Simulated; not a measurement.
**Geometry relaxation of HCl**

- system: HCl
- method: RKS PBE0-D4/def2-TZVP

Figures and captions count atoms from 1; the log counts them from 0 in places.

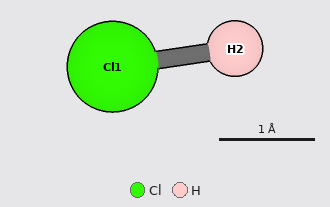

Figure 1. The structure as given in the input (ball-and-stick view, seen at an oblique angle; atoms are numbered from 1 in the order of the input).

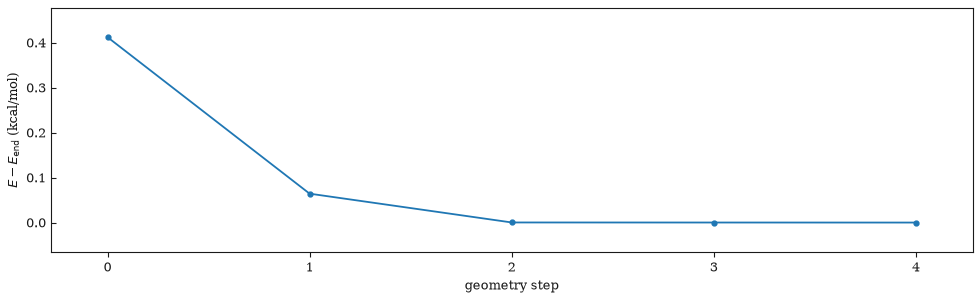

Figure 2. Progress of the relaxation, step by step (the first geometry is step 0 here and step 1 in the log).

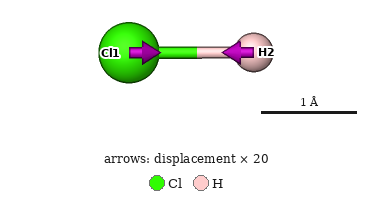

Figure 3. The starting structure with the displacements as pink arrows, magnified 20 times (ball-and-stick view, seen at a tilt). The two geometries are laid on each other by the best rigid fit. The largest moves after the best rigid fit, 0.017 Å, are those of Cl1 and H2. Largest moves by element: H 0.017 Å, Cl 0.017 Å. Distances before and after: Cl1–H2 1.313 → 1.279 Å. After 4 geometry steps the energy has fallen by 0.41 kcal/mol. Largest force component: 0.84 eV/Å at the start, under 0.0001 eV/Å at the end. (Atoms are counted from 1 in the order of the input.)

These pictures come from the run below.

Input file:
```yaml
crystal:
  periodic: [false, false, false]
  atoms:
    - {symbol: Cl, position_ang: [0.601663, 0.831004, -2.646702]}
    - {symbol: H, position_ang: [0.529296, 0.099196, -1.558787]}
basis:
  gaussian: {orbitals: def2-TZVP}
hamiltonian: {xc: pbe0, dispersion: d4}
relax: {f_tol: 0.005, max_steps: 200}
```

Command:
```bash
dft run in.yaml --threads 4 --pin off --events-out ev --progress --plain --max-ram 9574MiB
```

What the program printed:
```
Functional definition: PBE0
  name "PBE0"
  cite "Adamo & Barone, J. Chem. Phys. 110, 6158 (1999) doi:10.1063/1.478522"
  cite "Perdew, Burke & Ernzerhof, Phys. Rev. Lett. 77, 3865 (1996) doi:10.1103/PhysRevLett.77.3865"
  parent pbe
  parameter a = 0.25
  parameter kappa = 0.804
  parameter beta = 0.06672455060314922
  exchange = (1 - a)*pbe_x(kappa = kappa, mu = beta*pi^2/3) + a*exact_x
  correlation = pbe_c(beta = beta)
312 factors; their error is unknown
mean field evaluation 1: about -12535.0367 eV, gradient 9.4e0 eV
mean field evaluation 2: about -12535.1095 eV, gradient 9.0e0 eV
mean field evaluation 4: about -12535.2598 eV, gradient 2.4e-1 eV
mean field evaluation 8: about -12535.2986 eV, gradient 6.4e-4 eV
mean field -12535.29855726 eV, -460.6637252489 hartree, gradient 4.3e-5 eV, S^2 0.000000; 0 other end points of the search recorded, 0 dependent functions left out
the calculation of the forces begins
reference -12535.29857279 eV, -460.6637258196 hartree; 9, 9 occupied and 34, 34 virtual orbitals, 312 factors
relax step   1: F+E_penalty+E_count = -12535.30316145 eV  Δ(F+E_penalty+E_count) = +0.000e0 eV  max|allowed force component| = 8.379e-1 eV/Å  Δτ_max = 0.0000 Å  (21 SCF iters, accepted)
these checks for a lower state are left out or cut short: starts, cluster_reference, orbital_swaps, neighbouring_geometries, increment
312 factors; their error is unknown
mean field evaluation 16: about -12535.3137 eV, gradient 8.8e-6 eV
mean field -12535.31366133 eV, -460.6642803131 hartree, gradient 9.3e-6 eV, S^2 0.000000; 0 other end points of the search recorded, 0 dependent functions left out
the calculation of the forces begins
reference -12535.31367674 eV, -460.6642808796 hartree; 9, 9 occupied and 34, 34 virtual orbitals, 312 factors
relax step   2: F+E_penalty+E_count = -12535.31824965 eV  Δ(F+E_penalty+E_count) = -1.509e-2 eV  max|allowed force component| = 3.435e-1 eV/Å  Δτ_max = 0.0105 Å  (25 SCF iters, accepted)
these checks for a lower state are left out or cut short: starts, cluster_reference, orbital_swaps, neighbouring_geometries, increment
312 factors; their error is unknown
mean field -12535.31644991 eV, -460.6643827917 hartree, gradient 9.9e-6 eV, S^2 0.000000; 0 other end points of the search recorded, 0 dependent functions left out
the calculation of the forces begins
reference -12535.31646526 eV, -460.6643833555 hartree; 9, 9 occupied and 34, 34 virtual orbitals, 312 factors
relax step   3: F+E_penalty+E_count = -12535.32102723 eV  Δ(F+E_penalty+E_count) = -2.778e-3 eV  max|allowed force component| = 2.012e-2 eV/Å  Δτ_max = 0.0070 Å  (25 SCF iters, accepted)
these checks for a lower state are left out or cut short: starts, cluster_reference, orbital_swaps, neighbouring_geometries, increment
312 factors; their error is unknown
mean field evaluation 32: about -12535.3165 eV, gradient 7.9e-5 eV
mean field -12535.31645365 eV, -460.6643829290 hartree, gradient 7.9e-5 eV, S^2 0.000000; 0 other end points of the search recorded, 0 dependent functions left out
the calculation of the forces begins
reference -12535.31646900 eV, -460.6643834930 hartree; 9, 9 occupied and 34, 34 virtual orbitals, 312 factors
relax step   4: F+E_penalty+E_count = -12535.32103197 eV  Δ(F+E_penalty+E_count) = -4.743e-6 eV  max|allowed force component| = 1.388e-2 eV/Å  Δτ_max = 0.0006 Å  (17 SCF iters, accepted)
these checks for a lower state are left out or cut short: starts, cluster_reference, orbital_swaps, neighbouring_geometries, increment
312 factors; their error is unknown
mean field -12535.31645841 eV, -460.6643831038 hartree, gradient 3.3e-5 eV, S^2 0.000000; 0 other end points of the search recorded, 0 dependent functions left out
the calculation of the forces begins
reference -12535.31647375 eV, -460.6643836677 hartree; 9, 9 occupied and 34, 34 virtual orbitals, 312 factors
relax step   5: F+E_penalty+E_count = -12535.32103631 eV  Δ(F+E_penalty+E_count) = -4.343e-6 eV  max|allowed force component| = 3.462e-7 eV/Å  Δτ_max = 0.0003 Å  (16 SCF iters, accepted)
312 factors; their error is unknown
mean field -12535.31645841 eV, -460.6643831038 hartree, gradient 3.3e-5 eV, S^2 0.000000; 1 other end points of the search recorded, 0 dependent functions left out
the calculation of the forces begins
reference -12535.31647375 eV, -460.6643836677 hartree; 9, 9 occupied and 34, 34 virtual orbitals, 312 factors
Total energy: -12535.32105166 eV, -460.6645519027 hartree
Atom 0 at     0.600719     0.821454    -2.632505 Å, force    -0.000000    -0.000000     0.000000 eV/Å
Atom 1 at     0.530240     0.108746    -1.572984 Å, force     0.000000     0.000000    -0.000000 eV/Å
Dipole moment:    -0.014473    -0.146354     0.217572 e Å
```

Trajectory as extended XYZ (Å, eV, eV/Å), 5 frames, from step=1 to step=5:
```
2
Properties=species:S:1:pos:R:3:forces:R:3 step=1 energy=-12535.30316
Cl    0.6017    0.8310   -2.6467   -0.0557  -0.5636   0.8379
H     0.5293    0.0992   -1.5588    0.0557   0.5636  -0.8379
2
Properties=species:S:1:pos:R:3:forces:R:3 step=2 energy=-12535.31825
Cl    0.6011    0.8252   -2.6380   -0.0229  -0.2311   0.3435
H     0.5299    0.1050   -1.5675    0.0229   0.2311  -0.3435
2
Properties=species:S:1:pos:R:3:forces:R:3 step=3 energy=-12535.32103
Cl    0.6007    0.8212   -2.6322    0.0013   0.0135  -0.0201
H     0.5303    0.1090   -1.5733   -0.0013  -0.0135   0.0201
2
Properties=species:S:1:pos:R:3:forces:R:3 step=4 energy=-12535.32103
Cl    0.6007    0.8216   -2.6327   -0.0009  -0.0093   0.0139
H     0.5302    0.1086   -1.5728    0.0009   0.0093  -0.0139
2
Properties=species:S:1:pos:R:3:forces:R:3 step=5 energy=-12535.32104
Cl    0.6007    0.8215   -2.6325    0.0000   0.0000   0.0000
H     0.5302    0.1087   -1.5730    0.0000   0.0000   0.0000
```

Summary:

- outcome: converged
- total energy: −12535.3211 eV
- mean-field energy: −12535.3165 eV
- dispersion energy: −0.0046 eV
- SCF solution under orbital rotations: stable
- largest force (length of the vector) at the end: under 0.001 eV/Å
- dipole moment: 1.26 D
- hardware: 4 threads of Arm Neoverse V1, 23 GiB of memory available, shared host
- wall time: 0.75 s (CPU time 2 s)
- peak memory: 0.41 GiB
